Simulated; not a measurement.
## Run report: Zn16Se15F, geometry relaxation (part 1 of 3)

- system: Zn16Se15F (defect cell, 32 atoms in the cell)
- method: DFT PBE, scalar-relativistic, plane waves, PAW, spin-polarised

The structure derives from a Materials Project entry. It belongs to a series of runs on one base structure; here: F_Se, charge +0, atoms relaxed at the host's cell.

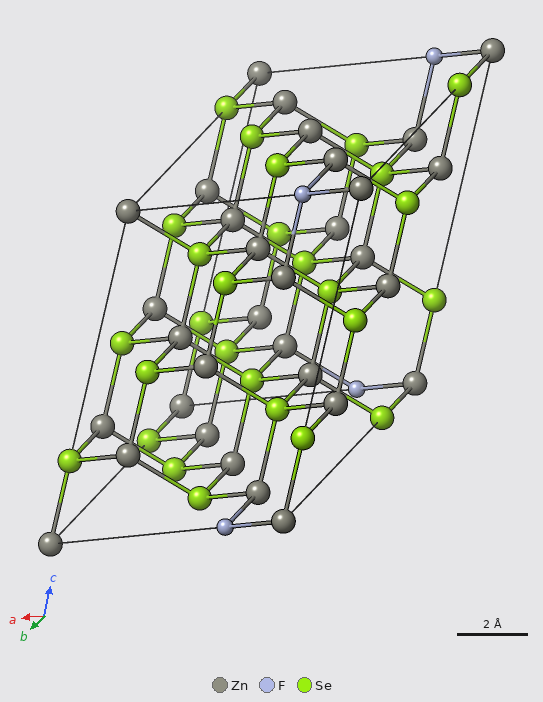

Figure 1. The starting structure (ball-and-stick view of the cell of the calculation, seen at an oblique angle).

Summary

| quantity | value |
| --- | --- |
| outcome | converged |
| electrons treated | 439 |
| free energy | −135969.1003 eV |
| Fermi energy | 7.829 eV |
| gap on the k-point mesh | none (metallic) |
| net moment of the cell | 0.50 μB |
| integrated absolute moment | 0.52 μB |
| final volume | 753.22 Å³ |
| largest force (length of the vector) at the end | 0.039 eV/Å |
| hardware | 8 threads of Arm Neoverse V1, 24 GiB of memory available, shared host |
| wall time | 1.7 min (CPU time 13 min) |
| peak memory | 3.9 GiB |

The input
```yaml
crystal:
  lattice:
    - [5.7317610629, -5.7317610629, 5.7317610629]
    - [-5.7317610629, 5.7317610629, 5.7317610629]
    - [-5.7317610629, -5.7317610629, -5.7317610629]
  atoms:
    - { symbol: Zn, position: [0.25, 0.75, 0.0], spin: 0.2 }
    - { symbol: Zn, position: [0.5, 0.75, 0.75] }
    - { symbol: Zn, position: [0.75, 0.75, 0.5] }
    - { symbol: Zn, position: [0.0, 0.0, 1.0], spin: 0.2 }
    - { symbol: Zn, position: [0.25, 0.0, 0.75], spin: 0.2 }
    - { symbol: Zn, position: [0.0, 0.75, 0.25] }
    - { symbol: Zn, position: [0.75, 0.25, 0.0] }
    - { symbol: Zn, position: [0.5, 0.0, 0.5] }
    - { symbol: Zn, position: [0.75, 0.0, 0.25] }
    - { symbol: Zn, position: [0.0, 0.25, 0.75] }
    - { symbol: Zn, position: [0.5, 0.5, 0.0] }
    - { symbol: Zn, position: [0.25, 0.25, 0.5] }
    - { symbol: Zn, position: [0.75, 0.5, 0.75] }
    - { symbol: Zn, position: [0.5, 0.25, 0.25], spin: 0.2 }
    - { symbol: Zn, position: [0.0, 0.5, 0.5] }
    - { symbol: Zn, position: [0.25, 0.5, 0.25] }
    - { symbol: F, position: [0.25, 0.0, 0.0], spin: 0.2 }
    - { symbol: Se, position: [0.5, 0.0, 0.75] }
    - { symbol: Se, position: [0.75, 0.0, 0.5] }
    - { symbol: Se, position: [0.0, 0.25, 0.0] }
    - { symbol: Se, position: [0.25, 0.25, 0.75] }
    - { symbol: Se, position: [0.0, 0.0, 0.25] }
    - { symbol: Se, position: [0.75, 0.5, 0.0] }
    - { symbol: Se, position: [0.5, 0.25, 0.5] }
    - { symbol: Se, position: [0.75, 0.25, 0.25] }
    - { symbol: Se, position: [0.0, 0.5, 0.75] }
    - { symbol: Se, position: [0.5, 0.75, 0.0] }
    - { symbol: Se, position: [0.25, 0.5, 0.5] }
    - { symbol: Se, position: [0.75, 0.75, 0.75] }
    - { symbol: Se, position: [0.5, 0.5, 0.25] }
    - { symbol: Se, position: [0.0, 0.75, 0.5] }
    - { symbol: Se, position: [0.25, 0.75, 0.25] }
  host:
    lattice:
      - [0.0, 2.8658805314, 2.8658805314]
      - [2.8658805314, 0.0, 2.8658805314]
      - [2.8658805314, 2.8658805314, 0.0]
    atoms:
      - { symbol: Zn, position: [0.0, 0.0, 0.0] }
      - { symbol: Se, position: [0.75, 0.75, 0.75] }
basis:
  ecutwfc: 420
  xc_grid: 2
kpoints:
  mp_grid: { grid: [2, 2, 2], shift: [0.5, 0.5, 0.5] }
hamiltonian:
  xc: pbe
scf:
  occupations: { method: gaussian, width: 0.02 }
  lower_state_search: "off"
output:
  forces: true
  stress: false
  eigenvalues: true
  populations: true
  charged_corrections:
    defect_position: [0.25, 0.0, 0.0]
    epsilon: [[10.7895, 0.0, 0.0], [0.0, 10.7895, 0.0], [0.0, 0.0, 10.7895]]
  write_density: true
  write_potential: true
  elf: true
  volumetric_format: npy
magnetization:
  spin_polarized: true
relax:
  adjacent_minimum: "off"
  f_tol: 0.03
  max_steps: 40
```

Launch command:
```bash
dft run input.yaml --threads 8 --pin off --max-ram 16384MiB --backend cpu --events-out ev --progress --plain --runs-dir out
```

The program's output
```
Engine: dft, aarch64-unknown-linux-gnu
Pseudopotentials: kind: paw
Pseudopotential: Zn, paw, valence charge 12, recommended cutoff 420 eV (normal), Zn.paw
Pseudopotential: F, paw, valence charge 7, recommended cutoff 420 eV (normal), F.paw
Pseudopotential: Se, paw, valence charge 16, recommended cutoff 420 eV (normal), Se.paw
Functional definition: PBE
  parameter kappa = 0.804
  parameter beta = 0.06672455060314922
  exchange = pbe_x(kappa = kappa, mu = beta*pi^2/3)
  correlation = pbe_c(beta = beta)
Crystal: 32 atoms, lattice volume = 753.224 Å³
Basis set: ecut = 420 eV, 14771 PW (Γ), exchange–correlation on 144×144×144 points (8 copies of the dense FFT grid, shifted against one another)
Bands: 264, of which v1, the nominal top of the filled ones, is band 220 counted from 1 (219 counted from 0)
Symmetry: 24 space group operations
Space group: I-43m (ITA 217), of the structure as read, at distance tolerance 9.1e-5 Å
Magnetic group: BNS 217.78 (UNI 1580), of the structure as read, at distance tolerance 9.1e-5 Å
k-points: 2 of 8 (time reversal used)
Non-local potential: Zn, projectors of the file, l = 0: 2, l = 1: 2, l = 2: 3, l = 3: 1
Non-local potential: F, projectors of the file, l = 0: 2, l = 1: 2, l = 2: 1
Non-local potential: Se, projectors of the file, l = 0: 2, l = 1: 2, l = 2: 3, l = 3: 1
PAW form: soft (Blöchl's): semilocal exchange-correlation on the pseudo side does not see the compensation charge
PAW one-centre angular grid: Zn, 590 points (default); XC on 64 Gauss nodes
PAW one-centre angular grid: F, 110 points (default); XC on 64 Gauss nodes
PAW one-centre angular grid: Se, 590 points (default); XC on 64 Gauss nodes
Initial density: superposition of atomic densities (chi_scale 0.1, normalization cell, long waves kept (reshape's long-wave potential 0.39 eV rms))
Starting moments: Σ|m| = 1 μB on 5 of 32 sites
Initial wavefunctions: pseudopotential atomic-orbital guess
Functional: x = pbe(κ = 0.804, μ = 0.2195149727645171), c = pbe(β = 0.06672455060314922)
SCF iter   1: F=—  HF=-135998.828858 eV  |F-HF|=—  |Δ(HF+E_count)|=         —  Δρ=8.50e-2 (↑8.50e-2 ↓8.35e-2)  dr2=3.43e2  dr2_m=3.26e-1  M=0.915 μB ∫|m|=0.925 μB  β_m=0.30  ethr=3.10e-3  ⟨swp⟩=6.0  Hψ=4148  notcnv=0
preconditioner: auto → Kerker (q_TF=auto, 2.494 Å⁻¹)  [metal: Δε(μ)=0.005 eV  Ē_g=11.825 eV  σ=0.020 eV  W_gap=0.15  n_scr=200 (ndim 8)  ℏωp=23.0 eV  f_vac=0.080  D(μ)=67.37/eV (n_scr^D=790)]
spin=Collinear: Kerker preconditioning applied to the charge; magnetization (m = ρ↑ − ρ↓) channel mixes plain (no charge-response kernel on spin).
SCF iter   2: F=—  HF=-135974.045044 eV  |F-HF|=—  |Δ(HF+E_count)|=    2.48e1  Δρ=2.98e-2 (↑2.55e-2 ↓2.98e-2)  dr2=1.73e1  dr2_m=1.78e-1  M=0.366 μB ∫|m|=0.385 μB  β_m=0.30  ethr=3.10e-3  ⟨swp⟩=4.0  Hψ=2611  notcnv=0  defer=152
SCF iter   3: F=—  HF=-135971.446664 eV  |F-HF|=—  |Δ(HF+E_count)|=    2.60e0  Δρ=1.67e-2 (↑1.39e-2 ↓1.67e-2)  dr2=8.49e0  dr2_m=8.81e-2  M=0.363 μB ∫|m|=0.379 μB  β_m=0.30  ethr=3.10e-3  ⟨swp⟩=2.0  Hψ=1816  notcnv=0  defer=156
SCF iter   4: F=—  HF=-135970.029984 eV  |F-HF|=—  |Δ(HF+E_count)|=    1.42e0  Δρ=1.32e-2 (↑1.32e-2 ↓1.17e-2)  dr2=6.48e0  dr2_m=4.24e-2  M=0.480 μB ∫|m|=0.493 μB  β_m=0.30  ethr=1.93e-3  ⟨swp⟩=3.0  Hψ=1824  notcnv=0  defer=158
SCF iter   5: F=—  HF=-135969.182740 eV  |F-HF|=—  |Δ(HF+E_count)|=   8.47e-1  Δρ=4.39e-3 (↑4.39e-3 ↓3.77e-3)  dr2=1.20e0  dr2_m=2.33e-2  M=0.418 μB ∫|m|=0.431 μB  β_m=0.30  ethr=1.48e-3  ⟨swp⟩=3.2  Hψ=1583  notcnv=0  defer=158
SCF iter   6: F=—  HF=-135969.138242 eV  |F-HF|=—  |Δ(HF+E_count)|=   4.45e-2  Δρ=4.00e-3 (↑4.00e-3 ↓2.88e-3)  dr2=1.01e0  dr2_m=1.20e-2  M=0.429 μB ∫|m|=0.442 μB  β_m=0.30  ethr=2.73e-4  ⟨swp⟩=3.0  Hψ=1828  notcnv=0  defer=152
Mixer restart at iter 6: flushing history
spin-set hold released at iteration 6 (site moments contracting): the magnetisation degrees of freedom join the quasi-Newton model from the next iteration; the mixer history was flushed
SCF iter   7: F=—  HF=-135969.105239 eV  |F-HF|=—  |Δ(HF+E_count)|=   3.30e-2  Δρ=2.97e-3 (↑2.97e-3 ↓2.30e-3)  dr2=8.07e-1  dr2_m=6.31e-3  M=0.441 μB ∫|m|=0.456 μB  β_m=0.61  ethr=2.30e-4  ⟨swp⟩=1.0  Hψ=904  notcnv=0  defer=152
SCF iter   8: F=—  HF=-135968.991072 eV  |F-HF|=—  |Δ(HF+E_count)|=   1.14e-1  Δρ=1.08e-3 (↑9.89e-4 ↓1.08e-3)  dr2=2.50e-1  dr2_m=1.53e-4  M=0.493 μB ∫|m|=0.518 μB  β_m=0.67  ethr=1.84e-4  ⟨swp⟩=3.8  Hψ=1108  notcnv=0  defer=152
SCF iter   9: F=—  HF=-135968.962545 eV  |F-HF|=—  |Δ(HF+E_count)|=   2.85e-2  Δρ=1.40e-3 (↑1.40e-3 ↓1.19e-3)  dr2=8.21e-2  dr2_m=3.38e-4  M=0.500 μB ∫|m|=0.528 μB  β_m=0.72  ethr=5.70e-5  ⟨swp⟩=3.0  Hψ=1481  notcnv=0  defer=152
preconditioner: auto → Resta (q_TF=auto, 2.494 Å⁻¹)  ε∞=5.5  [insulator: Δε(μ)=0.055 eV  Ē_g=10.870 eV  σ=0.020 eV  W_gap=0.67  n_scr=200 (ndim 8)  ℏωp=23.0 eV  f_vac=0.131  D(μ)=19.35/eV (n_scr^D=134)  ε∞_Penn≈5.5]
spin=Collinear: Resta preconditioning applied to the charge; magnetization (m = ρ↑ − ρ↓) channel mixes plain (no charge-response kernel on spin).
SCF iter  10: F=—  HF=-135968.949326 eV  |F-HF|=—  |Δ(HF+E_count)|=   1.32e-2  Δρ=6.36e-4 (↑6.36e-4 ↓5.89e-4)  dr2=6.99e-3  dr2_m=1.80e-5  M=0.500 μB ∫|m|=0.531 μB  β_m=0.61  ethr=1.87e-5  ⟨swp⟩=4.0  Hψ=1543  notcnv=0  defer=152
SCF iter  11: F=—  HF=-135968.947128 eV  |F-HF|=—  |Δ(HF+E_count)|=   2.20e-3  Δρ=2.57e-4 (↑2.24e-4 ↓2.57e-4)  dr2=1.93e-3  dr2_m=8.97e-6  M=0.500 μB ∫|m|=0.531 μB  β_m=0.64  ethr=1.59e-6  ⟨swp⟩=2.0  Hψ=1656  notcnv=0  defer=152
SCF iter  12: F=—  HF=-135968.948010 eV  |F-HF|=—  |Δ(HF+E_count)|=   8.82e-4  Δρ=1.15e-4 (↑1.15e-4 ↓1.04e-4)  dr2=5.06e-4  dr2_m=3.56e-6  M=0.500 μB ∫|m|=0.530 μB  β_m=0.82  ethr=4.39e-7  ⟨swp⟩=2.0  Hψ=1643  notcnv=0  defer=152
SCF iter  13: F=—  HF=-135968.948726 eV  |F-HF|=—  |Δ(HF+E_count)|=   7.15e-4  Δρ=4.10e-5 (↑3.74e-5 ↓4.10e-5)  dr2=8.70e-5  dr2_m=3.61e-7  M=0.500 μB ∫|m|=0.530 μB  β_m=0.78  ethr=1.15e-7  ⟨swp⟩=2.2  Hψ=1635  notcnv=0  defer=152
SCF iter  14: F=-135968.948819 eV  HF=-135968.948805 eV  |F-HF|=1.43e-5  |Δ(HF+E_count)|=   7.95e-5  Δρ=1.66e-5 (↑1.66e-5 ↓1.66e-5)  dr2=8.02e-6  dr2_m=1.30e-8  M=0.500 μB ∫|m|=0.529 μB  ethr=5.13e-9  ⟨swp⟩=13.8  Hψ=9499  notcnv=0
SCF 1 converged in 14 iterations: F = -135968.948819 eV  dr2 = 8.02e-6
  greatest PAW one-centre occupation: 1.000 electrons in one spin orbital (limit 2), on the Se atom at site 22 (counted from 0), in its partial waves of l = 2
relax step   1: F+E_penalty+E_count = -135968.94881936 eV  Δ(F+E_penalty+E_count) = +0.000e0 eV  max|allowed force component| = 2.178e-1 eV/Å  Δτ_max = 0.0000 Å  (14 SCF iters, dr2 threshold 2.25e-5 eV, accepted)
Initial density: handed on by an earlier stage of this run
Starting moments: Σ|m| = 1 μB on 5 of 32 sites; this step starts from the density that it was given
Initial wavefunctions: those handed on with the density
iter 1 solved again at ethr=4.44e-5 eV; its pass at ethr=3.10e-3 eV (dr2=1.95e-1 eV) is discarded
SCF iter   1: F=—  HF=-135969.148497 eV  |F-HF|=—  |Δ(HF+E_count)|=         —  Δρ=4.98e-3 (↑2.32e-3 ↓4.98e-3)  dr2=1.98e-1  dr2_m=2.89e-2  M=0.500 μB ∫|m|=0.538 μB  β_m=0.30  ethr=4.44e-5  ⟨swp⟩=1.0  Hψ=3055  notcnv=0  defer=144
preconditioner: auto → Resta (q_TF=auto, 2.494 Å⁻¹)  ε∞=5.5  [insulator: Δε(μ)=0.067 eV  Ē_g=10.825 eV  σ=0.020 eV  W_gap=0.67  n_scr=200 (ndim 8)  ℏωp=23.0 eV  f_vac=0.129  D(μ)=19.29/eV (n_scr^D=134)  ε∞_Penn≈5.5]
spin=Collinear: Resta preconditioning applied to the charge; magnetization (m = ρ↑ − ρ↓) channel mixes plain (no charge-response kernel on spin).
SCF iter   2: F=—  HF=-135969.108491 eV  |F-HF|=—  |Δ(HF+E_count)|=   4.00e-2  Δρ=3.39e-3 (↑1.54e-3 ↓3.39e-3)  dr2=8.25e-2  dr2_m=1.43e-2  M=0.500 μB ∫|m|=0.536 μB  β_m=0.56  ethr=4.44e-5  ⟨swp⟩=2.0  Hψ=1151  notcnv=0  defer=144
SCF iter   3: F=—  HF=-135969.084059 eV  |F-HF|=—  |Δ(HF+E_count)|=   2.44e-2  Δρ=7.51e-4 (↑5.94e-4 ↓7.51e-4)  dr2=1.18e-2  dr2_m=4.24e-4  M=0.500 μB ∫|m|=0.533 μB  β_m=0.51  ethr=1.88e-5  ⟨swp⟩=2.2  Hψ=1525  notcnv=0  defer=144
SCF iter   4: F=—  HF=-135969.082184 eV  |F-HF|=—  |Δ(HF+E_count)|=   1.88e-3  Δρ=1.90e-4 (↑1.90e-4 ↓1.78e-4)  dr2=2.02e-3  dr2_m=1.38e-5  M=0.500 μB ∫|m|=0.532 μB  β_m=0.76  ethr=2.69e-6  ⟨swp⟩=2.0  Hψ=1522  notcnv=0  defer=144
SCF iter   5: F=—  HF=-135969.082053 eV  |F-HF|=—  |Δ(HF+E_count)|=   1.31e-4  Δρ=1.22e-4 (↑1.21e-4 ↓1.22e-4)  dr2=3.03e-4  dr2_m=1.62e-7  M=0.500 μB ∫|m|=0.532 μB  β_m=0.64  ethr=4.60e-7  ⟨swp⟩=2.0  Hψ=1513  notcnv=0  defer=144
SCF iter   6: F=—  HF=-135969.081950 eV  |F-HF|=—  |Δ(HF+E_count)|=   1.03e-4  Δρ=4.16e-5 (↑4.16e-5 ↓4.06e-5)  dr2=5.60e-5  dr2_m=5.74e-7  M=0.500 μB ∫|m|=0.532 μB  β_m=0.70  ethr=6.90e-8  ⟨swp⟩=2.0  Hψ=1645  notcnv=0  defer=144
SCF iter   7: F=—  HF=-135969.081966 eV  |F-HF|=—  |Δ(HF+E_count)|=   1.63e-5  Δρ=1.25e-5 (↑1.25e-5 ↓1.20e-5)  dr2=8.43e-6  dr2_m=8.51e-8  M=0.500 μB ∫|m|=0.532 μB  β_m=0.85  ethr=1.28e-8  ⟨swp⟩=2.0  Hψ=1421  notcnv=0  defer=144
SCF iter   8: F=-135969.081974 eV  HF=-135969.081973 eV  |F-HF|=5.58e-7  |Δ(HF+E_count)|=   6.98e-6  Δρ=3.08e-6 (↑3.08e-6 ↓3.00e-6)  dr2=4.69e-7  dr2_m=1.32e-9  M=0.500 μB ∫|m|=0.532 μB  ethr=6.75e-10  ⟨swp⟩=14.2  Hψ=8646  notcnv=0
SCF 2 converged in 8 iterations: F = -135969.081974 eV  dr2 = 4.69e-7
  greatest PAW one-centre occupation: 1.000 electrons in one spin orbital (limit 2), on the Se atom at site 29 (counted from 0), in its partial waves of l = 2
relax step   2: F+E_penalty+E_count = -135969.08197374 eV  Δ(F+E_penalty+E_count) = -1.332e-1 eV  max|allowed force component| = 1.029e-1 eV/Å  Δτ_max = 0.0971 Å  (8 SCF iters, dr2 threshold 2.97e-6 eV, accepted)
SCF iter   1: F=—  HF=-135969.111660 eV  |F-HF|=—  |Δ(HF+E_count)|=         —  Δρ=2.23e-3 (↑7.93e-4 ↓2.23e-3)  dr2=3.07e-2  dr2_m=6.43e-3  M=0.500 μB ∫|m|=0.536 μB  β_m=0.30  ethr=5.82e-5  ⟨swp⟩=4.5  Hψ=2033  notcnv=0  defer=144
preconditioner: auto → Resta (q_TF=auto, 2.494 Å⁻¹)  ε∞=5.5  [insulator: Δε(μ)=0.075 eV  Ē_g=10.820 eV  σ=0.020 eV  W_gap=0.67  n_scr=200 (ndim 8)  ℏωp=23.0 eV  f_vac=0.128  D(μ)=19.28/eV (n_scr^D=134)  ε∞_Penn≈5.5]
spin=Collinear: Resta preconditioning applied to the charge; magnetization (m = ρ↑ − ρ↓) channel mixes plain (no charge-response kernel on spin).
SCF iter   2: F=—  HF=-135969.104996 eV  |F-HF|=—  |Δ(HF+E_count)|=   6.66e-3  Δρ=1.52e-3 (↑5.11e-4 ↓1.52e-3)  dr2=1.28e-2  dr2_m=3.17e-3  M=0.500 μB ∫|m|=0.535 μB  β_m=0.56  ethr=7.00e-6  ⟨swp⟩=2.0  Hψ=1720  notcnv=0  defer=144
SCF iter   3: F=—  HF=-135969.100786 eV  |F-HF|=—  |Δ(HF+E_count)|=   4.21e-3  Δρ=2.94e-4 (↑2.15e-4 ↓2.94e-4)  dr2=1.79e-3  dr2_m=9.04e-5  M=0.500 μB ∫|m|=0.534 μB  β_m=0.52  ethr=2.92e-6  ⟨swp⟩=2.0  Hψ=1523  notcnv=0  defer=144
SCF iter   4: F=—  HF=-135969.100493 eV  |F-HF|=—  |Δ(HF+E_count)|=   2.93e-4  Δρ=7.24e-5 (↑7.24e-5 ↓6.63e-5)  dr2=3.43e-4  dr2_m=3.29e-6  M=0.500 μB ∫|m|=0.534 μB  β_m=0.76  ethr=4.08e-7  ⟨swp⟩=2.0  Hψ=1483  notcnv=0  defer=144
SCF iter   5: F=—  HF=-135969.100483 eV  |F-HF|=—  |Δ(HF+E_count)|=   9.57e-6  Δρ=5.35e-5 (↑5.31e-5 ↓5.35e-5)  dr2=5.79e-5  dr2_m=1.93e-8  M=0.500 μB ∫|m|=0.534 μB  β_m=0.63  ethr=7.81e-8  ⟨swp⟩=2.0  Hψ=1491  notcnv=0  defer=144
SCF iter   6: F=—  HF=-135969.100282 eV  |F-HF|=—  |Δ(HF+E_count)|=   2.01e-4  Δρ=1.57e-5 (↑1.57e-5 ↓1.48e-5)  dr2=8.05e-6  dr2_m=1.19e-7  M=0.500 μB ∫|m|=0.534 μB  β_m=0.76  ethr=1.32e-8  ⟨swp⟩=2.0  Hψ=1489  notcnv=0  defer=144
SCF iter   7: F=—  HF=-135969.100286 eV  |F-HF|=—  |Δ(HF+E_count)|=   3.37e-6  Δρ=4.88e-6 (↑4.72e-6 ↓4.88e-6)  dr2=1.09e-6  dr2_m=1.58e-8  M=0.500 μB ∫|m|=0.534 μB  β_m=0.88  ethr=1.83e-9  ⟨swp⟩=2.0  Hψ=1489  notcnv=0  defer=144
SCF iter   8: F=-135969.100287 eV  HF=-135969.100287 eV  |F-HF|=3.55e-8  |Δ(HF+E_count)|=   8.56e-7  Δρ=1.44e-6 (↑1.42e-6 ↓1.44e-6)  dr2=7.37e-8  dr2_m=1.49e-10  M=0.500 μB ∫|m|=0.534 μB  ethr=2.28e-11  ⟨swp⟩=12.5  Hψ=7981  notcnv=0
SCF 3 converged in 8 iterations: F = -135969.100287 eV  dr2 = 7.37e-8
  greatest PAW one-centre occupation: 1.000 electrons in one spin orbital (limit 2), on the Se atom at site 20 (counted from 0), in its partial waves of l = 2
relax step   3: F+E_penalty+E_count = -135969.10028671 eV  Δ(F+E_penalty+E_count) = -1.831e-2 eV  max|allowed force component| = 2.661e-2 eV/Å  Δτ_max = 0.0452 Å  (8 SCF iters, accepted)
```

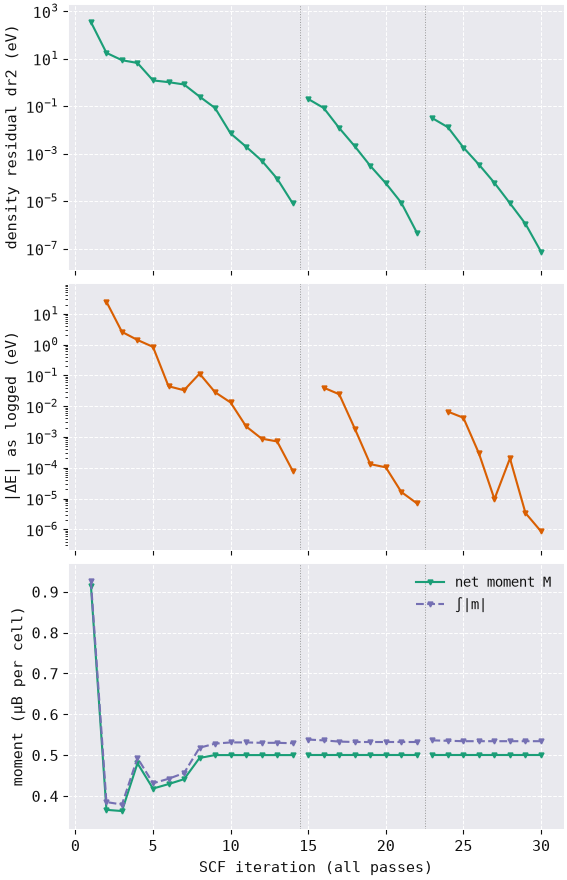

Figure 2. Convergence of the self-consistent field: density residual dr2, size of the energy change and magnetic moment against the SCF iteration. The dotted lines part the SCF passes of the relaxation: geometry steps, rejected trials and re-solves on a re-selected basis. The passes take 14, 8 and 8 iterations. The net moment goes from 0.9 to 0.5 μB per cell.

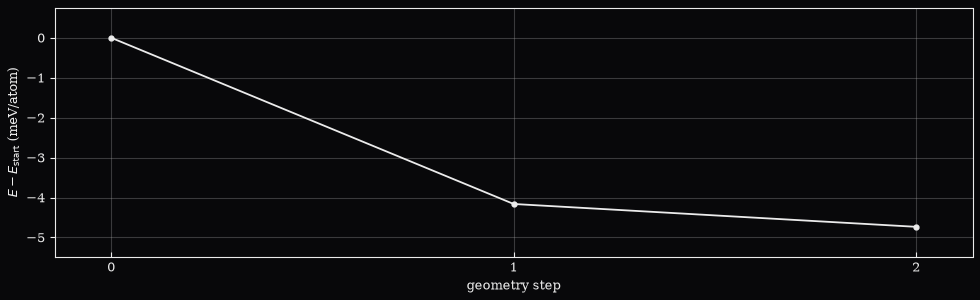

Figure 3. Progress of the relaxation, step by step (the first geometry is step 0 here and step 1 in the log).
